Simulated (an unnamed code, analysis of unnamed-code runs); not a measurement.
**Vibrations at Li_Ta in LiTaF6 (R-3)**

Aim: the vibrational modes that Li_Ta brings to LiTaF6 (R-3) at charge −4. Model: a cell of 64 host atoms with 1 Ta taken out and 1 Li put in, relaxed beforehand.

Main program and level: unnamed code; plane-wave PAW DFT, PBEsol; finite-displacement force constants among the atoms nearest to a defect, the others at rest.

## (1) The structure

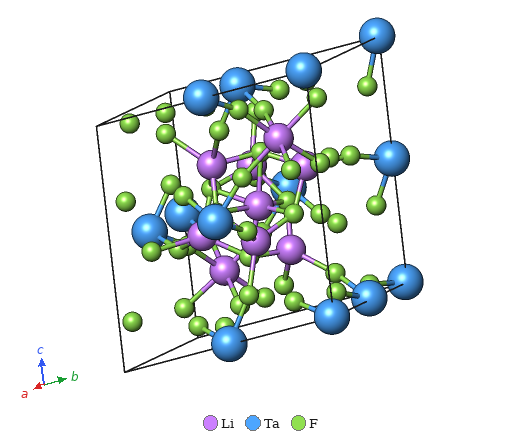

Start, viewed slightly off an axis; lithium purple, tantalum blue, fluorine green. Bonds to atoms that aren't drawn are left out. Some periodic images of atoms are drawn too.

The cell holds 64 atoms: 9 Li, 7 Ta and 48 F. Its edges and angles: a = 11.134 Å, b = 11.134 Å, c = 11.134 Å, α = 60.0°, β = 60.0°, γ = 60.0°. It derives from LiTaF6 (space group R-3). Nearest the centre at fractional (0.500, 0.500, 0.500): Li58 at 0.25 Å, F46 at 1.88 Å, F13 at 1.89 Å, F36 at 1.94 Å, F31 at 1.94 Å, F56 at 2.02 Å, F19 at 2.03 Å, Li41 at 2.15 Å. The cell carries charge −4.

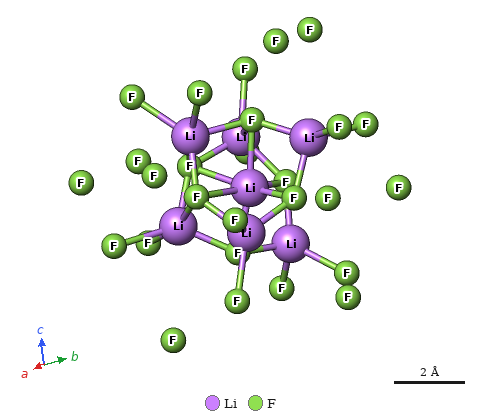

The atoms within 5 Å of the centre. Bonds to atoms that aren't drawn are left out.

The cell's shortest repeat is 11.1 Å.

## (2) Vibrational modes, charge −4

Displacing only the atoms next to the defect is far cheaper than the whole cell and serves for modes that stay there; each atom costs up to six self-consistent solves.

The 12 atoms nearest to the defect's starting centre are displaced in turn, the others stay at rest.

The choice cuts a shell of neighbours at 2.56 Å, so modes on the outermost atoms depend on the cut, which can also split degenerate modes.

File phon.qm4/input.yaml:

```yaml
crystal:
  lattice:
    - [5.56337654, 3.21201698, 9.09339948]
    - [-5.56337654, 3.21201698, 9.09339948]
    - [0.0, -6.42403385, 9.09339952]
  atoms:
    - { symbol: Li, position: [0.25097499462, 0.24944411178, 0.25213506323] }
    - { symbol: Ta, position: [0.00311544903, -0.00719978143, 0.00361215326] }
    - { symbol: F, position: [0.36398412949, 0.13146100372, 0.39543209568] }
    - { symbol: F, position: [0.12736988017, 0.39938446401, 0.35667425502] }
    - { symbol: F, position: [0.40002543397, 0.3558899336, 0.10877642952] }
    - { symbol: F, position: [0.14155436622, 0.38295849939, 0.09675633074] }
    - { symbol: F, position: [0.37967875195, 0.08872250792, 0.15383869117] }
    - { symbol: F, position: [0.09776030914, 0.14555522002, 0.39032986335] }
    - { symbol: Li, position: [0.28779527577, 0.44469854873, 0.64087622923] }
    - { symbol: Ta, position: [0.0050068988, -0.00320113223, 0.50454365788] }
    - { symbol: F, position: [0.33504240118, 0.08876792816, 0.94091855808] }
    - { symbol: F, position: [0.12794316561, 0.43082782791, 0.83881572755] }
    - { symbol: F, position: [0.47786915772, 0.31238725, 0.6022435686] }
    - { symbol: F, position: [0.15144711779, 0.41084958418, 0.58193323201] }
    - { symbol: F, position: [0.36931417962, 0.08783098261, 0.65368467688] }
    - { symbol: F, position: [0.04041396926, 0.17420079953, 0.90666360519] }
    - { symbol: Li, position: [0.41840632489, 0.62833603742, 0.27490778558] }
    - { symbol: Ta, position: [-0.00588588824, 0.4990187266, 0.00276217594] }
    - { symbol: F, position: [0.30534540005, 0.59745544995, 0.46454335688] }
    - { symbol: F, position: [0.0997270406, 0.93356706194, 0.341482498] }
    - { symbol: F, position: [0.43247018198, 0.82705481683, 0.13777734837] }
    - { symbol: F, position: [0.18462025723, 0.89130047397, 0.04201377514] }
    - { symbol: F, position: [0.40740026065, 0.57292606275, 0.14280974714] }
    - { symbol: F, position: [0.07050229501, 0.65946778268, 0.36469982377] }
    - { symbol: Li, position: [0.36919486607, 0.72109737423, 0.58776466908] }
    - { symbol: Ta, position: [0.00101375313, 0.50046575918, 0.49864125262] }
    - { symbol: F, position: [0.34285088117, 0.63283709234, 0.91341850518] }
    - { symbol: F, position: [0.10371805138, 0.95678480625, 0.82101792283] }
    - { symbol: F, position: [0.42308285519, 0.8576045601, 0.59881214273] }
    - { symbol: F, position: [0.17128281095, 0.86505570673, 0.56967053857] }
    - { symbol: F, position: [0.38429778258, 0.52703142711, 0.69022202896] }
    - { symbol: F, position: [0.06065605179, 0.66045399591, 0.90426361997] }
    - { symbol: Li, position: [0.64813326569, 0.30667986914, 0.43581056716] }
    - { symbol: Ta, position: [0.49631403027, -0.0059129151, 0.00684081598] }
    - { symbol: F, position: [0.83980301973, 0.13173294163, 0.43827263191] }
    - { symbol: F, position: [0.59388365435, 0.49397265055, 0.30154258294] }
    - { symbol: F, position: [0.92438325346, 0.3397882239, 0.10108053312] }
    - { symbol: F, position: [0.66023155673, 0.3677155459, 0.05421689263] }
    - { symbol: F, position: [0.9049576941, 0.02924447867, 0.18561074694] }
    - { symbol: F, position: [0.58420270737, 0.1669002771, 0.40413059508] }
    - { symbol: Li, position: [0.55025683482, 0.35382603892, 0.69961710185] }
    - { symbol: Ta, position: [0.50442049747, 0.01333237892, 0.49822163724] }
    - { symbol: F, position: [0.82205516123, 0.09188156685, 0.96530976486] }
    - { symbol: F, position: [0.58982649503, 0.41990536787, 0.82955104132] }
    - { symbol: F, position: [0.9303211988, 0.34167768483, 0.62982793093] }
    - { symbol: F, position: [0.68955079768, 0.40050483966, 0.5147049351] }
    - { symbol: F, position: [0.90698936645, 0.06249993948, 0.66644672761] }
    - { symbol: F, position: [0.56052228976, 0.16050763771, 0.87076587242] }
    - { symbol: Li, position: [0.70837404085, 0.57445417515, 0.36245107668] }
    - { symbol: Ta, position: [0.5013149833, 0.49734319073, -0.01615681987] }
    - { symbol: F, position: [0.84638870418, 0.58883998538, 0.41951986477] }
    - { symbol: F, position: [0.63478851437, 0.93538105619, 0.34452346717] }
    - { symbol: F, position: [0.96464442457, 0.81183155289, 0.10059499883] }
    - { symbol: F, position: [0.65594760268, 0.90202890243, 0.07465893926] }
    - { symbol: F, position: [0.86279066884, 0.56821295697, 0.16621398706] }
    - { symbol: F, position: [0.52252606898, 0.69797934403, 0.42094215054] }
    - { symbol: Li, position: [0.74974361323, 0.74928095084, 0.74827749174] }
    - { symbol: Li, position: [0.4866289546, 0.52622953214, 0.48689066053] }
    - { symbol: F, position: [0.84714695527, 0.613408451, 0.90788628324] }
    - { symbol: F, position: [0.61477660687, 0.89976604934, 0.85946973417] }
    - { symbol: F, position: [0.91248295476, 0.84829761739, 0.61889769596] }
    - { symbol: F, position: [0.64553181151, 0.89037577128, 0.60019590436] }
    - { symbol: F, position: [0.87455840594, 0.604265466, 0.63826996589] }
    - { symbol: F, position: [0.59981893871, 0.64118755372, 0.86469606125] }
  host:
    repeats: [2, 2, 2]
    atoms:
      - { symbol: Li, position: [0.5, 0.5, 0.5] }
      - { symbol: Ta, position: [0.0, 0.0, 0.0] }
      # ... 6 more atoms of the perfect host
total_charge: -4
basis:
  ecutwfc: 420
  xc_grid: 2
hamiltonian:
  xc: pbesol
kpoints:
  mp_grid: { grid: [1, 1, 1] }
scf:
  occupations: { method: fermi_dirac, width: 0.01 }
  max_iter: 100
output: {}
checkpoint:
  read: "../qm4.relax_smeared.run"
  write: "../phon.qm4.run"
  compress: false
  write_wavefunctions: false
  write_every: 100000
phonons:
  supercell: [1, 1, 1]
  displaced_sites: [8, 12, 18, 24, 30, 32, 35, 40, 45, 48, 55, 57]
```

Launch:

```bash
dft run input.yaml --threads 4 --pin off --max-ram 7536MiB --backend cpu --events-out ev --progress --plain --runs-dir out
```

Numbers of over 12 decimals in the logs are rounded to 6 here.

What it wrote:

```text
[... repeated set-up lines and file paths are left out, and long positions are rounded to six places ...]
Engine: dft, aarch64-unknown-linux-gnu
Pseudopotentials: kind: paw
Pseudopotential: Li, paw, valence charge 3, recommended cutoff 420 eV (normal), Li.paw
Pseudopotential: Ta, paw, valence charge 13, recommended cutoff 420 eV (normal), Ta.paw
Pseudopotential: F, paw, valence charge 7, recommended cutoff 420 eV (normal), F.paw
Functional definition: PBEsol
  exchange = pbesol_x
  correlation = pbesol_c
Crystal: 64 atoms, lattice volume = 974.976 Å³
Basis set: ecut = 420 eV, 19063 PW (Γ), exchange–correlation on 150×150×150 points (8 copies of the dense FFT grid, shifted against one another)
Bands: 293, of which v1, the nominal top of the filled ones, is band 229 counted from 1 (228 counted from 0)
Symmetry: 1 space group operations
k-points: 1
Non-local potential: Li, projectors of the file, l = 0: 3, l = 1: 2, l = 2: 1
Non-local potential: Ta, projectors of the file, l = 0: 3, l = 1: 2, l = 2: 2, l = 3: 1
Non-local potential: F, projectors of the file, l = 0: 2, l = 1: 2, l = 2: 1
PAW form: soft (Blöchl's): semilocal exchange-correlation on the pseudo side does not see the compensation charge
PAW frozen core: Ta, regenerated for the run's functional, and the local potential with it (the file was generated under x = pbe(κ = 0.804, μ = 0.219515), c = pbe(β = 0.066725))
PAW frozen core: F, regenerated for the run's functional, and the local potential with it (the file was generated under x = pbe(κ = 0.804, μ = 0.219515), c = pbe(β = 0.066725))
PAW one-centre angular grid: Li, 110 points (default); XC on 64 Gauss nodes
PAW one-centre angular grid: Ta, 590 points (default); XC on 64 Gauss nodes
PAW one-centre angular grid: F, 110 points (default); XC on 64 Gauss nodes
Initial density: read from a saved state, or passed on in memory by an earlier SCF of this step, an earlier step, the calling program or the single point that the run made first
Stability of the state it starts from, as read at its close in the unpolarized treatment: not read negative (Ritz values of 1 − χ₀K, real part plus size of imaginary part, from 1.0 to 1.2, by its mixing steps under no symmetry)
Initial wavefunctions: those read from a saved state, or passed on in memory by an earlier step or the calling program
Functional: x = pbesol(κ = 0.804, μ = 0.123457), c = pbesol(β = 0.046)
iter 1 solved again at ethr=2.09e-11 eV; its pass at ethr=3.10e-3 eV (dr2=9.57e-8 eV) is discarded
SCF iter   1: F=—  HF=-108949.017776 eV  |F-HF|=—  |Δ(HF+E_count)|=         —  Δρ=3.09e-6  dr2=9.58e-8  ethr=2.09e-11  ⟨swp⟩=1.0  Hψ=813  notcnv=0
preconditioner: auto → Resta (q_TF=auto, 2.405 Å⁻¹)  ε∞=3.2  [insulator: Δε(μ)=4.111 eV  Ē_g=15.728 eV  σ=0.010 eV  W_gap=1.00  n_scr=258 (ndim 8)  ℏωp=23.3 eV  f_vac=0.276  D(μ)=0.00/eV (n_scr^D=0)  ε∞_Penn≈3.2]
SCF iter   2: F=—  HF=-108949.017776 eV  |F-HF|=—  |Δ(HF+E_count)|=   4.99e-8  Δρ=1.47e-6  dr2=3.61e-8  ethr=2.09e-11  ⟨swp⟩=2.0  Hψ=443  notcnv=0
SCF iter   3: F=—  HF=-108949.017776 eV  |F-HF|=—  |Δ(HF+E_count)|=   3.76e-8  Δρ=9.40e-7  dr2=1.39e-8  ethr=7.89e-12  ⟨swp⟩=2.0  Hψ=440  notcnv=0
SCF iter   4: F=—  HF=-108949.017776 eV  |F-HF|=—  |Δ(HF+E_count)|=   1.82e-8  Δρ=4.50e-7  dr2=1.31e-9  ethr=3.04e-12  ⟨swp⟩=2.0  Hψ=511  notcnv=0
SCF iter   5: F=—  HF=-108949.017776 eV  |F-HF|=—  |Δ(HF+E_count)|=  1.75e-10  Δρ=1.40e-7  dr2=1.38e-10  ethr=1.00e-12  ⟨swp⟩=2.0  Hψ=468  notcnv=0
SCF iter   6: F=-108949.017776 eV  HF=-108949.017776 eV  |F-HF|=0.00e0  |Δ(HF+E_count)|=  1.16e-10  Δρ=3.69e-8  dr2=1.29e-11  ethr=1.00e-12  ⟨swp⟩=4.0  Hψ=754  notcnv=0
SCF 1 converged in 6 iterations: F = -108949.017776 eV  dr2 = 1.29e-11
[...]
SCF 2 converged in 9 iterations: F = -108949.017763 eV  dr2 = 2.89e-12
[...]
SCF 3 converged in 7 iterations: F = -108949.017762 eV  dr2 = 4.39e-12
[...]
SCF 11 converged in 7 iterations: F = -108949.017753 eV  dr2 = 4.00e-12
[...]
SCF 12 converged in 9 iterations: F = -108949.017764 eV  dr2 = 3.35e-12
[...]
SCF 13 converged in 7 iterations: F = -108949.017764 eV  dr2 = 4.82e-12
[...]
SCF 14 converged in 9 iterations: F = -108949.017761 eV  dr2 = 3.52e-12
[...]
SCF 69 converged in 7 iterations: F = -108949.017758 eV  dr2 = 4.57e-12
[...]
SCF 70 converged in 9 iterations: F = -108949.017763 eV  dr2 = 3.25e-12
[...]
SCF 71 converged in 7 iterations: F = -108949.017759 eV  dr2 = 4.26e-12
[...]
SCF 72 converged in 9 iterations: F = -108949.017782 eV  dr2 = 3.38e-12
[...]
SCF 73 converged in 7 iterations: F = -108949.017760 eV  dr2 = 4.31e-12
SCF converged after 6 iterations
Free energy (F): -108949.017776 eV
Harris-Foulkes:  -108949.017776 eV  (|F-HF|=0.00e0)
Internal energy: -108949.017776 eV  (E = F + TS)
E sigma→0 (E₀):  -108949.017776 eV
Fermi energy:    2.451404 eV
--- Per-component energies (eV) ---
  E_band       = -5889.939976
  E_kinetic    = 12639.229841
  E_local      = -46280.555139  (includes V_loc(G=0)·N_el)
  E_nonlocal   = 3368.070047
  E_hartree    = 17438.439452
  E_xc         = -5391.180974
  E_vxc        = -6418.595520  (∫ρ·V_xc dr)
  E_paw        = -67384.565255  (= ΣΔE_a)
  E_vpaw       = -4075.066436  (= ΣTr[D̂ρ^β])
  E_aug_tail   = 0.098337  (compensation charges beyond the density's cutoff)
  E_ewald      = -23342.086858
  E_core_change = 3.532772  (= ΣΔE_core)
  E_smearing   = -0.000000  (= −TS)
  E_closure    = 0.000000  (closes the sum)
  E_deformation_potential = -37.988308  (in the stress; not in F)
  Σ components = -108949.017776   (vs F -108949.017776, Δ=0.00e0)
--- Forces (eV/Å), atoms counted from 1 ---
  atom   1  Li    -0.00016785     0.00021807     0.00025659
  atom   2  Ta     0.00024196    -0.00002099    -0.00007529
  [... 6 atoms left out ...]
  atom   9  Li     0.00015205    -0.00034934     0.00064100
  [... 3 atoms left out ...]
  atom  13  F      0.00047076     0.00005813     0.00069334
  [... 5 atoms left out ...]
  atom  19  F     -0.00141489    -0.00075265    -0.00001663
  [... 11 atoms left out ...]
  atom  31  F      0.00008604     0.00054860     0.00008263
  [... 1 atom left out ...]
  atom  33  Li    -0.00035248     0.00054053    -0.00022031
  [... 2 atoms left out ...]
  atom  36  F     -0.00063189    -0.00097608    -0.00358496
  [... 4 atoms left out ...]
  atom  41  Li     0.00039507    -0.00064624    -0.00005884
  [... 4 atoms left out ...]
  atom  46  F     -0.00063485     0.00015968     0.00078813
  [... 9 atoms left out ...]
  atom  56  F      0.00022268     0.00000229     0.00051378
  [... 1 atom left out ...]
  atom  58  Li     0.00122678     0.00063909    -0.00169526
  [... 6 atoms left out ...]
  max |Σ_I F_I| component: 1.93e-6 eV/Å
--- Band table (eV) ---
  k-point 0: bands = ["-67.8166", "-67.8141", "-67.7946", "-67.7877", [... 285 left out ...] "12.1623", "12.1709", "12.2619", "12.5432"]
--- Phonons: 72 displaced members + reference (amplitude 0.0025 Å, Σ member SCF iterations 576) ---
  symmetry images taken by strict's conditions (phonons.symmetry_images: auto; settled by no image being taken that strict refuses)
  force constants formed among 12 of 64 sites (Li 8, F 12, F 18, Li 24, F 30, Li 32, F 35, Li 40, F 45, Li 48, F 55, Li 57); the other 52 at rest. The modes move the named sites alone.
  the frequencies, the zero-point energy and the sums are of the block with the acoustic sum rule laid on its rows. Row sums over every site: 2.5e-4 eV/Å² at the most
  transpose residual: 7.3e-5 eV/Å²
  largest component of a force at the reference: 4.3e-3 eV/Å on a named site, 2.8e-3 eV/Å on a site at rest
  frequencies among the named sites at Γ of the cell (cm⁻¹): 80.63 93.17 99.59 103.18 118.47 133.41 156.02 166.50 170.75 183.33 202.98 220.83 243.66 262.58 265.12 275.28 294.11 299.67 313.18 322.18 324.44 328.96 348.06 371.67 383.40 399.59 434.88 438.24 [...]
  unstable modes among the named sites: 0
  frequencies as built, with no sum rule (cm⁻¹): 80.62 93.17 99.58 103.17 118.48 133.41 156.02 166.50 170.75 183.33 202.98 220.83 243.66 262.58 265.12 275.28 294.10 299.67 313.18 322.18 324.44 328.95 348.06 371.68 383.40 399.59 434.88 438.25 457.78 471.22 [...]
  zero-point energy: 0.693961 eV/cell   skipped modes (ω ≤ 0): 0
  not written: the harmonic force-constant file, the file of eigenvectors (these modes' are written with the force constants), the density of states and the dispersion, which are of every site
```

Wall time 7.2 min (4 threads of Arm Neoverse V2, shared host); peak memory 1.3 GiB.

Frequencies (cm⁻¹): 81, 93, 100, 103, 118, 133, 156, 166, 171, 183, 203, 221, 244, 263, 265, 275, 294, 300, 313, 322, 324, 329, 348, 372, 383, 400, 435, 438, 458, 471, 488, 502, 518, 559, 569, 595.

The highest modes, neighbours within 0.3 cm⁻¹ together, with the atoms that hold the largest share of the mass-weighted motion:

```tsv
mode (cm⁻¹)	modes	mostly on	share
595	1	4 Li atoms	0.91
569	1	6 Li atoms	0.94
559	1	6 Li atoms	0.93
518	1	4 Li atoms	0.79
502	1	4 Li atoms	0.72
488	1	5 Li atoms	0.76
471	1	5 Li atoms	0.70
458	1	5 Li atoms	0.83
438	1	4 Li atoms	0.71
435	1	5 Li atoms	0.69
400	1	6 Li atoms	0.72
383	1	5 Li atoms	0.65
```

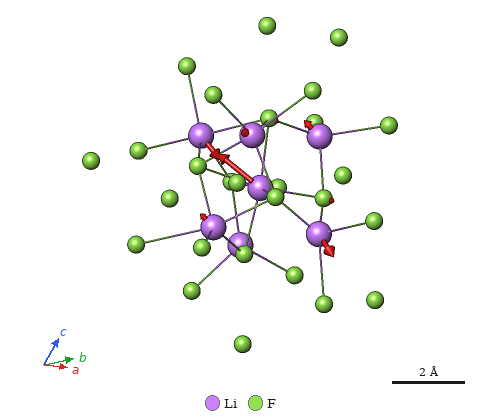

Displacements in the mode at 595 cm⁻¹; arrows are exaggerated. Bonds to atoms that aren't drawn are left out.

The same force constants with one atom's mass changed (harmonic; one of equivalent atoms and modes; a selection: the three modes with most weight on each atom were tried, and rows pass where the shift fits the atom's share).

```tsv
atom	mass (u)	new mass (u)	mode (cm⁻¹)	with the new mass (cm⁻¹)	old over new
Li58	6.940	6.015	595	622	0.957
Li58	6.940	6.015	569	592	0.962
```

## (3) Summary of results

```yaml
atoms_displaced: 12
highest_modes: 595, 569, 559, 518 cm⁻¹
highest_mode_lies_on: 4 Li atoms, share 0.91
```

In words: The highest mode among the displaced atoms lies at 595 cm⁻¹, with a share of 0.91 on 4 Li atoms. No mode lies more than 3 % above the host's highest zone-centre mode (698 cm⁻¹, from a linear-response run of the host's unit cell, which may be at another functional or a lower cutoff, so it is good to some per cent); those near or below it would mix with host modes that the held atoms shut out, so they aren't local modes for certain. In the relaxed cell the nearest neighbours of Li58 are F56 at 1.85 Å, F19 at 1.86 Å and F36 at 1.91 Å. Limits: harmonic modes at zero temperature, the far atoms held, one cell of 64 atoms sampled at the zone centre, and PBEsol's own bond lengths, which move frequencies by a few per cent.

[Logs are printed without paths, hosts, clocks, repeated set-up lines and the standing remarks that a program may print on its own settings, such as how far it seeks lower states.]

[Hosts, paths, dates, database ids (printed as entryN), source tags and the programs' standing remarks are cut or masked in the printed files.]

[For some hosts the program warned that the k-mesh of the response run may be too coarse for force constants and the static dielectric constant; such warnings are not shown here.]
